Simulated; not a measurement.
# Geometry relaxation, with input and output: Mg6ClO6 (part 1 of 4)

Mg6ClO6 (slab, 26 atoms in the cell), computed with DFT PBE-D3(BJ), scalar-relativistic, plane waves, PAW, PAW set soft_1, no spin polarisation.

The structure derives from an entry of the Crystallography Open Database. The input holds or restrains some coordinates. It belongs to a series of runs on one base structure; here: end point B relaxed. Figures and captions count atoms from 1; the log counts them from 0 in places.

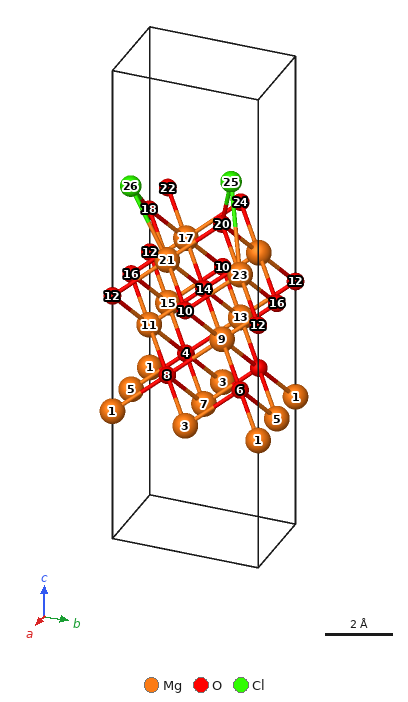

Figure 1. The structure as given in the input (ball-and-stick view of the cell of the calculation, with the vacuum cut short, seen slightly off an axis; atoms are numbered from 1 in the order of the input). An atom can appear more than once, as a periodic image.

Input file:
```yaml
crystal:
  lattice:
    - [5.794033, 0.0, 0.0]
    - [2.897016, 5.01778, 0.0]
    - [0.0, 0.0, 18.91351]
  atoms:
    - { symbol: Mg, position: [0.0, 0.0, 0.05287226] }
    - { symbol: O, position: [0.33333342, 0.83333329, 0.11540439] }
    - { symbol: Mg, position: [5.0e-08, 0.49999997, 0.05287226] }
    - { symbol: O, position: [0.33333337, 0.33333332, 0.11540439] }
    - { symbol: Mg, position: [0.5, 0.0, 0.05287226] }
    - { symbol: O, position: [0.83333342, 0.83333329, 0.11540439] }
    - { symbol: Mg, position: [0.50000005, 0.49999997, 0.05287226] }
    - { symbol: O, position: [0.83333336, 0.33333332, 0.11540439] }
    - { symbol: Mg, position: [0.66666674, 0.66666663, 0.17793651] }
    - { symbol: O, position: [1.00000005, 0.49999997, 0.24046864] }
    - { symbol: Mg, position: [0.66666668, 0.16666666, 0.17793651] }
    - { symbol: O, position: [0.99999999, 0.0, 0.24046864] }
    - { symbol: Mg, position: [0.16666674, 0.66666663, 0.17793651] }
    - { symbol: O, position: [0.50000005, 0.49999997, 0.24046864] }
    - { symbol: Mg, position: [0.16666668, 0.16666666, 0.17793651] }
    - { symbol: O, position: [0.5, 0.0, 0.24046864] }
    - { symbol: Mg, position: [0.33333337, 0.33333332, 0.30300077] }
    - { symbol: O, position: [0.66666668, 0.16666666, 0.3655329] }
    - { symbol: Mg, position: [0.33333342, 0.83333329, 0.30300077] }
    - { symbol: O, position: [0.66666674, 0.66666663, 0.3655329] }
    - { symbol: Mg, position: [0.83333336, 0.33333332, 0.30300077] }
    - { symbol: O, position: [0.16666668, 0.16666666, 0.3655329] }
    - { symbol: Mg, position: [0.83333342, 0.83333329, 0.30300077] }
    - { symbol: O, position: [0.16666674, 0.66666663, 0.3655329] }
    - { symbol: Cl, position: [0.75000008, 0.74999996, 0.44431256] }
    - { symbol: Cl, position: [0.94444456, 1.11111105, 0.42052005] }
basis:
  ecutwfc: 420.0
kpoints:
  mp_grid: { grid: [3, 3, 1] }
hamiltonian:
  xc: pbe
  dispersion: d3bj
  pseudopotentials: { kind: paw, paw: { folder: soft_1 } }
scf:
  occupations: { method: gaussian, width: 0.02 }
  lower_state_search: "off"
relax:
  f_tol: 0.03
  max_steps: 60
  adjacent_minimum: "off"
  constraints: [{ sites: [0, 1, 2, 3, 4, 5, 6, 7] }]
output:
  write_density: true
  write_potential: true
  elf: true
  volumetric_format: npy
```

Hardware: 4 threads of Arm Neoverse V1, 24 GiB of memory available, shared host.

Run as:
```bash
dft run input.yaml --threads 4 --pin off --max-ram 10240MiB --backend cpu --events-out ev --progress --plain --runs-dir out
```

Log:
```
Engine: dft, aarch64-unknown-linux-gnu
Pseudopotentials: kind: paw
Pseudopotential: Mg, paw, valence charge 10, recommended cutoff 420 eV (normal), [file]
Pseudopotential: O, paw, valence charge 6, recommended cutoff 420 eV (normal), [file]
Pseudopotential: Cl, paw, valence charge 7, recommended cutoff 420 eV (normal), [file]
Functional definition: PBE
  parameter kappa = 0.804
  parameter beta = 0.06672455060314922
  exchange = pbe_x(kappa = kappa, mu = beta*pi^2/3)
  correlation = pbe_c(beta = beta)
Crystal: 26 atoms, lattice volume = 549.876 Å³
Basis set: ecut = 420 eV, 10743 PW (Γ), exchange–correlation on 80×80×256 points (8 copies of the dense FFT grid, shifted against one another)
Bands: 129, of which v1, the nominal top of the filled ones, is band 103 counted from 1 (102 counted from 0)
Symmetry: 1 space group operations
Space group: P1 (ITA 1), of the structure as read, at distance tolerance 8.2e-5 Å
k-points: 5 of 9 (time reversal used)
Non-local potential: Mg, projectors of the file, l = 0: 3, l = 1: 2, l = 2: 1
Non-local potential: O, projectors of the file, l = 0: 2, l = 1: 2, l = 2: 1
Non-local potential: Cl, projectors of the file, l = 0: 2, l = 1: 2, l = 2: 1
PAW form: soft (Blöchl's): semilocal exchange-correlation on the pseudo side does not see the compensation charge
PAW one-centre angular grid: Mg, 110 points (default); XC on 64 Gauss nodes
PAW one-centre angular grid: O, 110 points (default); XC on 64 Gauss nodes
PAW one-centre angular grid: Cl, 110 points (default); XC on 64 Gauss nodes
Initial density: superposition of atomic densities (neutral atoms: chi_scale 0, normalization atom)
Initial wavefunctions: pseudopotential atomic-orbital guess
Functional: x = pbe(κ = 0.804, μ = 0.2195149727645171), c = pbe(β = 0.06672455060314922)
SCF iter   1: F=—  HF=-32096.759534 eV  |F-HF|=—  |Δ(HF+E_count)|=         —  Δρ=1.15e-1  dr2=1.01e2  ethr=3.10e-3  ⟨swp⟩=9.2  Hψ=3160  notcnv=0  defer=67
preconditioner: auto → LDOS  [insulator: Δε(μ)=0.071 eV  Ē_g=12.762 eV  σ=0.020 eV  W_gap=0.67  n_scr=108 (ndim 8)  ℏωp=14.7 eV  f_vac=0.473  D(μ)=41.07/eV (n_scr^D=460)  ε∞_Penn≈2.3  β→1.0]
SCF iter   2: F=—  HF=-32084.676439 eV  |F-HF|=—  |Δ(HF+E_count)|=    1.21e1  Δρ=1.04e-1  dr2=6.51e1  ethr=3.10e-3  ⟨swp⟩=4.6  Hψ=1455  notcnv=0  defer=100
SCF iter   3: F=—  HF=-32078.038786 eV  |F-HF|=—  |Δ(HF+E_count)|=    6.64e0  Δρ=5.01e-2  dr2=5.21e1  ethr=3.10e-3  ⟨swp⟩=3.2  Hψ=1237  notcnv=0  defer=98
SCF iter   4: F=—  HF=-32076.394336 eV  |F-HF|=—  |Δ(HF+E_count)|=    1.64e0  Δρ=3.91e-2  dr2=2.24e1  ethr=3.10e-3  ⟨swp⟩=2.0  Hψ=804  notcnv=0  defer=101
SCF iter   5: F=—  HF=-32074.991550 eV  |F-HF|=—  |Δ(HF+E_count)|=    1.40e0  Δρ=2.99e-2  dr2=8.68e0  ethr=3.10e-3  ⟨swp⟩=4.2  Hψ=1394  notcnv=0  defer=101
SCF iter   6: F=—  HF=-32073.730465 eV  |F-HF|=—  |Δ(HF+E_count)|=    1.26e0  Δρ=1.25e-2  dr2=2.31e0  ethr=3.10e-3  ⟨swp⟩=2.0  Hψ=880  notcnv=0  defer=101
SCF iter   7: F=—  HF=-32073.618527 eV  |F-HF|=—  |Δ(HF+E_count)|=   1.12e-1  Δρ=6.36e-3  dr2=2.57e-1  ethr=1.12e-3  ⟨swp⟩=2.2  Hψ=671  notcnv=0  defer=101
SCF iter   8: F=—  HF=-32073.573693 eV  |F-HF|=—  |Δ(HF+E_count)|=   4.48e-2  Δρ=2.69e-3  dr2=6.38e-2  ethr=1.25e-4  ⟨swp⟩=3.0  Hψ=1010  notcnv=0  defer=101
SCF iter   9: F=—  HF=-32073.568152 eV  |F-HF|=—  |Δ(HF+E_count)|=   5.54e-3  Δρ=1.60e-3  dr2=2.62e-2  ethr=3.10e-5  ⟨swp⟩=2.0  Hψ=814  notcnv=0  defer=101
SCF iter  10: F=—  HF=-32073.566568 eV  |F-HF|=—  |Δ(HF+E_count)|=   1.58e-3  Δρ=8.98e-4  dr2=6.88e-3  ethr=1.27e-5  ⟨swp⟩=2.0  Hψ=739  notcnv=0  defer=101
SCF iter  11: F=—  HF=-32073.566471 eV  |F-HF|=—  |Δ(HF+E_count)|=   9.65e-5  Δρ=5.44e-4  dr2=1.93e-3  ethr=3.34e-6  ⟨swp⟩=2.0  Hψ=790  notcnv=0  defer=101
SCF iter  12: F=—  HF=-32073.566522 eV  |F-HF|=—  |Δ(HF+E_count)|=   5.07e-5  Δρ=2.96e-4  dr2=5.86e-4  ethr=9.36e-7  ⟨swp⟩=2.0  Hψ=770  notcnv=0  defer=101
SCF iter  13: F=—  HF=-32073.566567 eV  |F-HF|=—  |Δ(HF+E_count)|=   4.54e-5  Δρ=2.31e-4  dr2=3.82e-4  ethr=2.85e-7  ⟨swp⟩=2.0  Hψ=588  notcnv=0  defer=101
SCF iter  14: F=—  HF=-32073.566586 eV  |F-HF|=—  |Δ(HF+E_count)|=   1.87e-5  Δρ=1.69e-4  dr2=2.22e-4  ethr=1.86e-7  ⟨swp⟩=2.0  Hψ=671  notcnv=0  defer=101
SCF iter  15: F=—  HF=-32073.566559 eV  |F-HF|=—  |Δ(HF+E_count)|=   2.66e-5  Δρ=9.46e-5  dr2=9.53e-5  ethr=1.08e-7  ⟨swp⟩=2.0  Hψ=775  notcnv=0  defer=101
SCF iter  16: F=—  HF=-32073.566561 eV  |F-HF|=—  |Δ(HF+E_count)|=   1.87e-6  Δρ=7.48e-5  dr2=5.90e-5  ethr=4.63e-8  ⟨swp⟩=2.0  Hψ=713  notcnv=0  defer=101
SCF iter  17: F=—  HF=-32073.566559 eV  |F-HF|=—  |Δ(HF+E_count)|=   1.91e-6  Δρ=5.75e-5  dr2=3.30e-5  ethr=2.87e-8  ⟨swp⟩=2.0  Hψ=663  notcnv=0  defer=101
SCF iter  18: F=-32073.566560 eV  HF=-32073.566561 eV  |F-HF|=1.41e-6  |Δ(HF+E_count)|=   2.05e-6  Δρ=4.22e-5  dr2=1.98e-5  ethr=1.09e-8  ⟨swp⟩=13.0  Hψ=6114  notcnv=0
SCF 1 converged in 18 iterations: F = -32073.566560 eV  dr2 = 1.98e-5
  greatest PAW one-centre occupation: 1.000 electrons in one spin orbital (limit 2), on the Mg atom at site 14 (counted from 0), in its partial waves of l = 0
relax step   1: F+E_penalty+E_count = -32073.56656004 eV  Δ(F+E_penalty+E_count) = +0.000e0 eV  max|allowed force component| = 2.417e0 eV/Å  Δτ_max = 0.0000 Å  (18 SCF iters, dr2 threshold 2.25e-5 eV, accepted)
Initial density: handed on by an earlier stage of this run
Initial wavefunctions: those handed on with the density
iter 1 solved again at ethr=6.24e-4 eV; its pass at ethr=3.10e-3 eV (dr2=1.29e0 eV) is discarded
SCF iter   1: F=—  HF=-32074.484924 eV  |F-HF|=—  |Δ(HF+E_count)|=         —  Δρ=1.18e-2  dr2=1.30e0  ethr=6.24e-4  ⟨swp⟩=1.0  Hψ=2117  notcnv=0  defer=101
preconditioner: auto → LDOS  [insulator: Δε(μ)=0.112 eV  Ē_g=13.857 eV  σ=0.020 eV  W_gap=0.83  n_scr=108 (ndim 8)  ℏωp=16.6 eV  f_vac=0.469  D(μ)=23.55/eV (n_scr^D=214)  ε∞_Penn≈2.4  β→1.0]
SCF iter   2: F=—  HF=-32076.982869 eV  |F-HF|=—  |Δ(HF+E_count)|=    2.50e0  Δρ=7.15e-2  dr2=8.10e1  ethr=6.24e-4  ⟨swp⟩=4.0  Hψ=884  notcnv=0  defer=101  recentre
SCF iter   3: F=—  HF=-32074.425588 eV  |F-HF|=—  |Δ(HF+E_count)|=    2.56e0  Δρ=9.45e-3  dr2=9.83e-1  ethr=6.24e-4  ⟨swp⟩=3.2  Hψ=1104  notcnv=0  defer=97
SCF iter   4: F=—  HF=-32074.378756 eV  |F-HF|=—  |Δ(HF+E_count)|=   4.68e-2  Δρ=4.04e-3  dr2=9.49e-2  ethr=4.77e-4  ⟨swp⟩=2.0  Hψ=723  notcnv=0  defer=99
SCF iter   5: F=—  HF=-32074.367261 eV  |F-HF|=—  |Δ(HF+E_count)|=   1.15e-2  Δρ=1.92e-3  dr2=1.77e-2  ethr=4.61e-5  ⟨swp⟩=2.0  Hψ=818  notcnv=0  defer=105
SCF iter   6: F=—  HF=-32074.364330 eV  |F-HF|=—  |Δ(HF+E_count)|=   2.93e-3  Δρ=7.12e-4  dr2=3.84e-3  ethr=8.58e-6  ⟨swp⟩=2.0  Hψ=836  notcnv=0  defer=105
SCF iter   7: F=—  HF=-32074.363886 eV  |F-HF|=—  |Δ(HF+E_count)|=   4.43e-4  Δρ=3.88e-4  dr2=1.65e-3  ethr=1.86e-6  ⟨swp⟩=2.2  Hψ=986  notcnv=0  defer=105
[...]
  greatest PAW one-centre occupation: 1.000 electrons in one spin orbital (limit 2), on the Mg atom at site 22 (counted from 0), in its partial waves of l = 0
relax step   2: F+E_penalty+E_count = -32074.36350211 eV  Δ(F+E_penalty+E_count) = -7.969e-1 eV  max|allowed force component| = 1.625e0 eV/Å  Δτ_max = 0.1949 Å  (13 SCF iters, dr2 threshold 1.00e-4 eV, accepted)
preconditioner: auto → LDOS  [insulator: Δε(μ)=0.153 eV  Ē_g=13.882 eV  σ=0.020 eV  W_gap=0.83  n_scr=108 (ndim 8)  ℏωp=16.6 eV  f_vac=0.465  D(μ)=23.55/eV (n_scr^D=214)  ε∞_Penn≈2.4  β→1.0]
relax step   3: F+E_penalty+E_count = -32075.07751134 eV  Δ(F+E_penalty+E_count) = -7.140e-1 eV  max|allowed force component| = 1.000e0 eV/Å  Δτ_max = 0.1949 Å  (20 SCF iters, dr2 threshold 1.00e-4 eV, accepted)
preconditioner: auto → LDOS  [insulator: Δε(μ)=0.232 eV  Ē_g=13.546 eV  σ=0.020 eV  W_gap=0.71  n_scr=108 (ndim 8)  ℏωp=16.5 eV  f_vac=0.461  D(μ)=37.38/eV (n_scr^D=410)  ε∞_Penn≈2.5  β→1.0]
relax step   4: F+E_penalty+E_count = -32075.30486321 eV  Δ(F+E_penalty+E_count) = -2.274e-1 eV  max|allowed force component| = 5.774e-1 eV/Å  Δτ_max = 0.2000 Å  (14 SCF iters, dr2 threshold 1.00e-4 eV, accepted)
preconditioner: auto → LDOS  [insulator: Δε(μ)=0.105 eV  Ē_g=13.601 eV  σ=0.020 eV  W_gap=0.55  n_scr=108 (ndim 8)  ℏωp=16.5 eV  f_vac=0.459  D(μ)=36.46/eV (n_scr^D=410)  ε∞_Penn≈2.5  β→1.0]
relax step   5: F+E_penalty+E_count = -32075.36093849 eV  Δ(F+E_penalty+E_count) = -5.608e-2 eV  max|allowed force component| = 6.789e-1 eV/Å  Δτ_max = 0.1648 Å  (13 SCF iters, dr2 threshold 1.00e-4 eV, accepted)
preconditioner: auto → LDOS  [insulator: Δε(μ)=0.030 eV  Ē_g=13.588 eV  σ=0.020 eV  W_gap=0.68  n_scr=108 (ndim 8)  ℏωp=16.5 eV  f_vac=0.458  D(μ)=26.07/eV (n_scr^D=226)  ε∞_Penn≈2.5  β→1.0]
relax step   6: F+E_penalty+E_count = -32075.41083663 eV  Δ(F+E_penalty+E_count) = -4.990e-2 eV  max|allowed force component| = 2.754e-1 eV/Å  Δτ_max = 0.1397 Å  (11 SCF iters, dr2 threshold 1.00e-4 eV, accepted)
preconditioner: auto → LDOS  [metal: Δε(μ)=0.019 eV  Ē_g=13.613 eV  σ=0.020 eV  W_gap=0.48  n_scr=108 (ndim 8)  ℏωp=16.5 eV  f_vac=0.458  D(μ)=28.70/eV (n_scr^D=264)  β→1.0]
relax step   7: F+E_penalty+E_count = -32075.42973427 eV  Δ(F+E_penalty+E_count) = -1.890e-2 eV  max|allowed force component| = 3.171e-1 eV/Å  Δτ_max = 0.0375 Å  (12 SCF iters, dr2 threshold 1.25e-5 eV, accepted)
preconditioner: auto → LDOS  [metal: Δε(μ)=0.010 eV  Ē_g=13.601 eV  σ=0.020 eV  W_gap=0.28  n_scr=108 (ndim 8)  ℏωp=16.5 eV  f_vac=0.458  D(μ)=28.68/eV (n_scr^D=264)  β→1.0]
  greatest PAW one-centre occupation: 1.000 electrons in one spin orbital (limit 2), on the Mg atom at site 18 (counted from 0), in its partial waves of l = 0
relax step   8: F+E_penalty+E_count = -32075.43713545 eV  Δ(F+E_penalty+E_count) = -7.401e-3 eV  max|allowed force component| = 1.814e-1 eV/Å  Δτ_max = 0.0430 Å  (16 SCF iters, dr2 threshold 1.65e-5 eV, accepted)
preconditioner: auto → LDOS  [metal: Δε(μ)=0.015 eV  Ē_g=13.520 eV  σ=0.020 eV  W_gap=0.41  n_scr=108 (ndim 8)  ℏωp=16.5 eV  f_vac=0.458  D(μ)=24.99/eV (n_scr^D=226)  β→1.0]
relax step   9: F+E_penalty+E_count = -32075.44879473 eV  Δ(F+E_penalty+E_count) = -1.166e-2 eV  max|allowed force component| = 1.373e-1 eV/Å  Δτ_max = 0.0464 Å  (14 SCF iters, dr2 threshold 1.08e-5 eV, accepted)
preconditioner: auto → LDOS  [metal: Δε(μ)=0.002 eV  Ē_g=13.476 eV  σ=0.020 eV  W_gap=0.06  n_scr=108 (ndim 8)  ℏωp=16.5 eV  f_vac=0.458  D(μ)=32.55/eV (n_scr^D=300)  β→1.0]
relax step  10: F+E_penalty+E_count = -32075.46095330 eV  Δ(F+E_penalty+E_count) = -1.216e-2 eV  max|allowed force component| = 1.743e-1 eV/Å  Δτ_max = 0.0451 Å  (17 SCF iters, dr2 threshold 6.17e-6 eV, accepted)
preconditioner: auto → LDOS  [metal: Δε(μ)=0.009 eV  Ē_g=13.659 eV  σ=0.020 eV  W_gap=0.25  n_scr=108 (ndim 8)  ℏωp=16.6 eV  f_vac=0.455  D(μ)=25.49/eV (n_scr^D=226)  β→1.0]
relax step  11: F+E_penalty+E_count = -32075.48848605 eV  Δ(F+E_penalty+E_count) = -2.753e-2 eV  max|allowed force component| = 6.460e-1 eV/Å  Δτ_max = 0.1953 Å  (23 SCF iters, dr2 threshold 1.74e-5 eV, accepted)
eigensolver tolerance schedule calibrated: the retry pair's looser diagonalisation under-reported the residual by θ = 0.15 (0.24/decade); ethr = c·dr2/N_el runs at the constant in force after the calibration composes with the one it found (an armed cap, an earlier calibration), c = 1.7e-2
preconditioner: auto → LDOS  [metal: Δε(μ)=0.009 eV  Ē_g=13.337 eV  σ=0.020 eV  W_gap=0.24  n_scr=108 (ndim 8)  ℏωp=16.6 eV  f_vac=0.456  D(μ)=29.01/eV (n_scr^D=264)  β→1.0]
relax step  12: F+E_penalty+E_count = -32075.53632597 eV  Δ(F+E_penalty+E_count) = -4.784e-2 eV  max|allowed force component| = 6.020e-1 eV/Å  Δτ_max = 0.1245 Å  (11 SCF iters, dr2 threshold 1.00e-4 eV, accepted)
preconditioner: auto → LDOS  [metal: Δε(μ)=0.015 eV  Ē_g=13.325 eV  σ=0.020 eV  W_gap=0.40  n_scr=108 (ndim 8)  ℏωp=16.6 eV  f_vac=0.454  D(μ)=24.09/eV (n_scr^D=214)  β→1.0]
relax step  13: F+E_penalty+E_count = -32075.68542842 eV  Δ(F+E_penalty+E_count) = -1.491e-1 eV  max|allowed force component| = 6.859e-1 eV/Å  Δτ_max = 0.2000 Å  (16 SCF iters, dr2 threshold 1.00e-4 eV, accepted)
preconditioner: auto → LDOS  [metal: Δε(μ)=0.017 eV  Ē_g=13.195 eV  σ=0.020 eV  W_gap=0.42  n_scr=108 (ndim 8)  ℏωp=16.6 eV  f_vac=0.453  D(μ)=34.43/eV (n_scr^D=338)  β→1.0]
relax step  14: F+E_penalty+E_count = -32075.83066788 eV  Δ(F+E_penalty+E_count) = -1.452e-1 eV  max|allowed force component| = 4.982e-1 eV/Å  Δτ_max = 0.2000 Å  (19 SCF iters, dr2 threshold 1.00e-4 eV, accepted)
preconditioner: auto → LDOS  [insulator: Δε(μ)=0.083 eV  Ē_g=13.136 eV  σ=0.020 eV  W_gap=0.65  n_scr=108 (ndim 8)  ℏωp=16.6 eV  f_vac=0.452  D(μ)=34.27/eV (n_scr^D=338)  ε∞_Penn≈2.6  β→1.0]
relax step  15: F+E_penalty+E_count = -32075.96763745 eV  Δ(F+E_penalty+E_count) = -1.370e-1 eV  max|allowed force component| = 4.822e-1 eV/Å  Δτ_max = 0.1946 Å  (13 SCF iters, dr2 threshold 1.00e-4 eV, accepted)
preconditioner: auto → LDOS  [insulator: Δε(μ)=0.173 eV  Ē_g=13.170 eV  σ=0.020 eV  W_gap=0.65  n_scr=108 (ndim 8)  ℏωp=16.6 eV  f_vac=0.451  D(μ)=34.26/eV (n_scr^D=338)  ε∞_Penn≈2.6  β→1.0]
relax step  16: F+E_penalty+E_count = -32076.06077632 eV  Δ(F+E_penalty+E_count) = -9.314e-2 eV  max|allowed force component| = 3.438e-1 eV/Å  Δτ_max = 0.2000 Å  (22 SCF iters, dr2 threshold 1.00e-4 eV, accepted)
preconditioner: auto → LDOS  [insulator: Δε(μ)=0.284 eV  Ē_g=13.224 eV  σ=0.020 eV  W_gap=0.65  n_scr=108 (ndim 8)  ℏωp=16.6 eV  f_vac=0.451  D(μ)=34.30/eV (n_scr^D=338)  ε∞_Penn≈2.6  β→1.0]
relax step  17: F+E_penalty+E_count = -32076.11744938 eV  Δ(F+E_penalty+E_count) = -5.667e-2 eV  max|allowed force component| = 1.578e-1 eV/Å  Δτ_max = 0.2000 Å  (19 SCF iters, dr2 threshold 6.01e-5 eV, accepted)
preconditioner: auto → LDOS  [insulator: Δε(μ)=0.274 eV  Ē_g=13.241 eV  σ=0.020 eV  W_gap=0.64  n_scr=108 (ndim 8)  ℏωp=16.6 eV  f_vac=0.450  D(μ)=34.26/eV (n_scr^D=338)  ε∞_Penn≈2.6  β→1.0]
Mixer restart at iter 32: flushing history
relax step  18: F+E_penalty+E_count = -32076.12662717 eV  Δ(F+E_penalty+E_count) = -9.178e-3 eV  max|allowed force component| = 8.348e-2 eV/Å  Δτ_max = 0.1779 Å  (36 SCF iters, dr2 threshold 5.25e-6 eV, accepted)
preconditioner: auto → LDOS  [insulator: Δε(μ)=0.296 eV  Ē_g=13.247 eV  σ=0.020 eV  W_gap=0.65  n_scr=108 (ndim 8)  ℏωp=16.6 eV  f_vac=0.450  D(μ)=40.85/eV (n_scr^D=460)  ε∞_Penn≈2.6  β→1.0]
  greatest PAW one-centre occupation: 1.000 electrons in one spin orbital (limit 2), on the Mg atom at site 16 (counted from 0), in its partial waves of l = 0
relax step  19: F+E_penalty+E_count = -32076.12810029 eV  Δ(F+E_penalty+E_count) = -1.473e-3 eV  max|allowed force component| = 3.682e-2 eV/Å  Δτ_max = 0.0278 Å  (12 SCF iters, dr2 threshold 1.47e-6 eV, accepted)
preconditioner: auto → LDOS  [insulator: Δε(μ)=0.281 eV  Ē_g=13.241 eV  σ=0.020 eV  W_gap=0.67  n_scr=108 (ndim 8)  ℏωp=16.6 eV  f_vac=0.450  D(μ)=36.99/eV (n_scr^D=410)  ε∞_Penn≈2.6  β→1.0]
relax step  20: F+E_penalty+E_count = -32076.12836578 eV  Δ(F+E_penalty+E_count) = -2.655e-4 eV  max|allowed force component| = 2.639e-3 eV/Å  Δτ_max = 0.0053 Å  (9 SCF iters, accepted)
```

The PBE-D3(BJ) relaxation behind this (26 atoms in its input) needed 5.9 min of wall time on 4 threads of Arm Neoverse V1. The machine was shared, so the time is rough. The program was a development build.
